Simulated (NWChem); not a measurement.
# HCN (hydrogen cyanide): levels of theory compared

Wanted: a comparison of 6 runs (HF/def2-SVP, HF/cc-pVTZ, BLYP/6-311+G**, B3LYP/6-31G*, PBE0/def2-SVP, PBE/cc-pVTZ) of HCN (hydrogen cyanide). 

The calculation is run with NWChem 7.3.0.

**Experimental background.**

In solid argon at 5 K, infrared absorption places the bend of HCN at 720.9 ± 0.2 cm⁻¹, the C–N stretch of the isolated molecule at 2093.1 cm⁻¹ and the C–H stretch at 3305.5 ± 0.2 cm⁻¹ [3]. Gaseous HCN formed by 193 nm photolysis of methyl cyanoformate emits near 700 cm⁻¹ (bend), 1410 cm⁻¹ (bend overtone) and 3310 cm⁻¹ (C–H stretch), bands that emerge only after spectral reconstruction [1]. The two C–H positions agree within the 12 cm⁻¹ resolution of the emission spectra. The difference in the bend is no measure of the matrix shift, as the emission band lies at the edge of the detected range and the gas-phase fundamental is roughly 710 cm⁻¹. A harmonic calculation should place the C–H stretch roughly 130 cm⁻¹ above the observed fundamental. In circumstellar gas around V4334 Sgr, low-resolution absorption features at 14.03 and 14.14 µm are assigned to the 2ν₂–ν₂ hot band of H¹²CN and the Q branch of H¹³CN [2].

For HCN in a large excess of solid NH₃, isothermal infrared kinetics between 60 and 105 K give an Arrhenius activation energy of 2.7 ± 0.4 kJ/mol for the formation of NH₄⁺CN⁻, with a prefactor of only 0.016 s⁻¹ [4]. So small a prefactor suggests an effective energy for the ice, not the barrier of an elementary gas-phase step.

Sources

[1] "Predissociation of methyl cyanoformate: The HCN and HNC channels" (2016, arXiv:1606.06230)
[2] "The infrared view of dust and molecules around V4334 Sgr (Sakurai's Object): a 20-year retrospective" (2020, arXiv:2002.00907)
[3] "Cyanides, Isocyanides, and Hydrides of Zn, Cd and Hg from Metal Atom and HCN Reactions: Matrix Infrared Spectra and Electronic Structure Calculations" (2021, doi:10.1002/cphc.202100011)
[4] "The thermal reactivity of HCN and NH3 in interstellar ice analogues" (2012, arXiv:1210.7066)

The runs below aren't set against these values.

### 1 Starting point

HCN has 3 atoms, charge 0, and is taken as a singlet. As SMILES, `C#N`. The shape is that of a PBE0-D4/def2-TZVP optimisation.

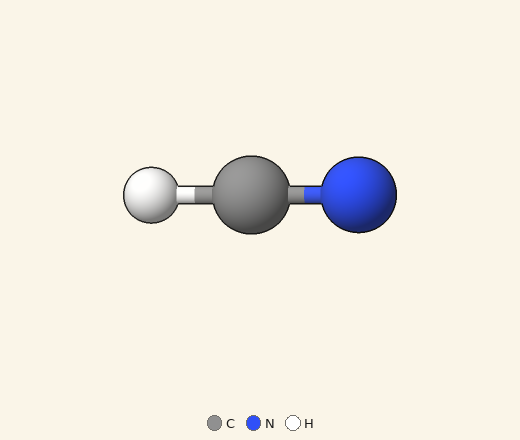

The structure, seen from a chosen angle (carbon grey, nitrogen blue, hydrogen white).

### 2 Energy and gradient at HF/def2-SVP (run 1)

File sp.xyz:

```xyz
3
CHN
C     -0.005600    -0.024400    -0.005600
N      0.252000     1.061000     0.255200
H     -0.246400    -1.036600    -0.249500
```

File run.py:

```python
from ase.io import read
from ase.calculators.nwchem import NWChem

system = read('sp.xyz')

calc = NWChem(
    label='sp',
    theory='scf',
    memory='2200 mb',
    basis='def2-SVP',
    basispar='spherical bse',
    scf={'nopen': '0', 'rhf': None, 'thresh': '1e-08', 'maxiter': '80', 'print': 'low'},
)
system.calc = calc

forces = system.get_forces()
e = system.get_potential_energy()
print(f"E = {e:.6f} eV")
print("forces (eV/A):")
for s, f in zip(system.symbols, forces):
    print(f"{s:2s} {f[0]:10.5f} {f[1]:10.5f} {f[2]:10.5f}")
```

Command:

```bash
$ export ASE_NWCHEM_COMMAND="nwchem PREFIX.nwi > PREFIX.nwo"
$ python run.py
```

Standard output:

```text
E = -2525.238643 eV
forces (eV/A):
C     0.48671    2.06002    0.49237
N    -0.48167   -2.03395   -0.48743
H    -0.00504   -0.02607   -0.00494
```

The calculator wrote sp.nwi:

```
title "sp"

permanent_dir sp

scratch_dir sp

start sp

geometry units angstrom nocenter noautosym noautoz
  C  -5.5999999999999999e-03 -2.4400000000000002e-02 -5.5999999999999999e-03
  N  2.5200000000000000e-01 1.0609999999999999e+00 2.5519999999999998e-01
  H  -2.4640000000000001e-01 -1.0366000000000000e+00 -2.4950000000000000e-01
end

memory 2200 mb

basis spherical bse noprint
   * library def2-SVP
end

scf
  nopen 0
  rhf
  thresh 1e-08
  maxiter 80
  print low
end

task scf gradient
```

sp.nwo:

```text
Northwest Computational Chemistry Package (NWChem) 7.3.0
             --------------------------------------------------------

           Job information
           ---------------

    nwchem branch   = 7.3.0
    use scalapack   = T
    input           = sp.nwi
    prefix          = sp.
    data base       = sp/sp.db
    status          = startup
    nproc           =        1

           Memory information
           ------------------

    heap     =     72089598 doubles =      550.0 Mbytes
    stack    =     72089595 doubles =      550.0 Mbytes
    global   =    144179200 doubles =     1100.0 Mbytes (distinct from heap & stack)
    total    =    288358393 doubles =     2200.0 Mbytes
    verify   = yes
    hardfail = no

           Directory information
           ---------------------

  0 permanent = sp
  0 scratch   = sp

                                NWChem Input Module
                                -------------------

                                        sp
                                        --

[... 23 lines left out ...]
            Nuclear Dipole moment (a.u.)
[... 34 lines left out ...]
                                 NWChem SCF Module
                                 -----------------

                                        sp

  ao basis        = "ao basis"
  functions       =    33
  atoms           =     3
  closed shells   =     7
  open shells     =     0
  charge          =   0.00
  wavefunction    = RHF
  input vectors   = atomic
  output vectors  = sp/sp.movecs
  use symmetry    = F
  symmetry adapt  = F

 Forming initial guess at       0.0s

 Starting SCF solution at       0.0s

       Final RHF  results
       ------------------

         Total SCF energy =    -92.800809233955
      One-electron energy =   -172.687938630667
      Two-electron energy =     55.842959081088
 Nuclear repulsion energy =     24.044170315625

        Time for solution =      0.5s

                              NWChem Gradients Module
                              -----------------------

                         RHF ENERGY GRADIENTS

    atom               coordinates                        gradient
                 x          y          z           x          y          z
   1 C      -0.010582  -0.046109  -0.010582   -0.009465  -0.040061  -0.009575
   2 N       0.476211   2.004999   0.482258    0.009367   0.039554   0.009479
   3 H      -0.465628  -1.958890  -0.471487    0.000098   0.000507   0.000096

 Task  times  cpu:        0.7s     wall:        0.7s
 Total times  cpu:        0.7s     wall:        0.7s
```

Run time: 1.7 s. Hardware: 1 thread of Intel Xeon Platinum 8488C (Sapphire Rapids), shared host; peak memory 0.098 GiB.

### 3 Energy and forces at HF/cc-pVTZ (run 2)

File work.nw:

```
start work
memory 2200 mb

geometry units angstroms noautosym nocenter noautoz
  C     -0.005600    -0.024400    -0.005600
  N      0.252000     1.061000     0.255200
  H     -0.246400    -1.036600    -0.249500
end

basis spherical bse
  * library cc-pVTZ
end

scf
  thresh 1e-08
  maxiter 80
  print low
end

task scf gradient
```

Command:

```bash
$ nwchem work.nw > work.out
```

Standard output:

```text
[...]
  functions       =    74
[...]
  wavefunction    = RHF
[...]
         Total SCF energy =    -92.908964399314
      One-electron energy =   -172.890475076798
      Two-electron energy =     55.937340361859
 Nuclear repulsion energy =     24.044170315625
        Time for solution =      6.8s
[...]
                         RHF ENERGY GRADIENTS
    atom               coordinates                        gradient
                 x          y          z           x          y          z
   1 C      -0.010582  -0.046109  -0.010582   -0.010771  -0.045578  -0.010896
   2 N       0.476211   2.004999   0.482258    0.012861   0.054276   0.013017
   3 H      -0.465628  -1.958890  -0.471487   -0.002091  -0.008698  -0.002122
 Task  times  cpu:       11.0s     wall:       11.0s
 Total times  cpu:       11.0s     wall:       11.0s
```

Run time: 12 s. Hardware: 1 thread of Intel Xeon Platinum 8488C (Sapphire Rapids), shared host; peak memory 0.1 GiB.

Runs 3 to 5 aren't shown in full; the table further down has their settings and results.

### 4 Energy and forces at PBE/cc-pVTZ (run 6)

File chn.xyz:

```xyz
3

C     -0.005600    -0.024400    -0.005600
N      0.252000     1.061000     0.255200
H     -0.246400    -1.036600    -0.249500
```

File chn.nw:

```
start chn
memory 2200 mb
charge 0

geometry units angstrom noautosym nocenter noautoz
 load chn.xyz
end

basis spherical bse
 * library cc-pVTZ
end

dft
 xc xpbe96 cpbe96
 grid xfine
 convergence energy 1e-08
 iterations 100
 mulliken
 noprint "final vectors analysis"
end

task dft gradient
```

Command:

```bash
$ nwchem chn.nw > chn.out
```

Standard output:

```text
[...]
          Wavefunction type:  closed shell.
          No. of atoms     :     3
          No. of electrons :    14
[...]
          Charge           :     0
          Spin multiplicity:     1
[...]
          AO basis - number of functions:    74
[...]
              XC Information
              --------------
          PerdewBurkeErnzerhof Exchange Functional  1.000
            Perdew 1991 LDA Correlation Functional  1.000 local
           PerdewBurkeErnz. Correlation Functional  1.000 non-local
[...]
 d= 0,ls=0.0,diis     1    -93.2734549723 -1.17D+02  1.49D-02  6.19D-01     1.2
[...]
 d= 0,ls=0.0,diis     8    -93.3436802593  4.35D-09  1.23D-06  5.00D-08     8.9
         Total DFT energy =      -93.343680259285
      One electron energy =     -173.164682020106
           Coulomb energy =       68.268409190241
    Exchange-Corr. energy =      -12.491577745045
 Nuclear repulsion energy =       24.044170315625
[...]
      Total Density - Mulliken Population Analysis
     ---------------------------------------------
    Atom       Charge   Shell Charges
 -----------   ------   -------------------------------------------------------
    1 C    6     6.10   1.96  0.20  0.80  0.30  0.89  1.29  0.59  0.02  0.04  0.01
    2 N    7     7.04   1.95  0.25  0.96  0.40  0.97  1.61  0.86  0.01  0.04  0.00
    3 H    1     0.86   0.26  0.47  0.11  0.01  0.02  0.00
[...]
  wavefunction    = closed shell
                         DFT ENERGY GRADIENTS
    atom               coordinates                        gradient
                 x          y          z           x          y          z
   1 C      -0.010582  -0.046109  -0.010582    0.005928   0.024853   0.006007
   2 N       0.476211   2.004999   0.482258   -0.006824  -0.028686  -0.006911
   3 H      -0.465628  -1.958890  -0.471487    0.000895   0.003833   0.000904
[...]
```

It took 14 s on 1 thread of Intel Xeon Platinum 8488C (Sapphire Rapids), shared host; peak memory 0.12 GiB.

### 5 The series

```csv
run,level,iteration cap,module,energy (Eh),largest force (eV/Å),wall time
1,HF/def2-SVP,80,scf,-92.800809,2.173,1.7 s
2,HF/cc-pVTZ,80,scf,-92.908964,2.945,12 s
3,BLYP/6-311+G**,100,dft,-93.433766,1.800,6 s
4,B3LYP/6-31G* (spherical functions),100,dft,-93.419576,1.487,3.6 s
5,PBE0/def2-SVP,100,dft,-93.236583,1.076,3.6 s
6,PBE/cc-pVTZ,100,dft,-93.343680,1.557,14 s
```

### 6 What came out

| quantity | value |
| --- | --- |
| run 6: total energy | -93.34368 Eh |
| run 6: dipole moment | 2.88 D |
| run 6: largest force on an atom | 1.557 eV/Å |

Over runs 4, 5, 6 the dipole moment (its size) runs from 2.88 D (PBE/cc-pVTZ) to 2.90 D (B3LYP/6-31G*). The two ends differ in method and basis. Totals of different functionals can't be ranked against each other. All runs together took 41 s, the longest 14 s.
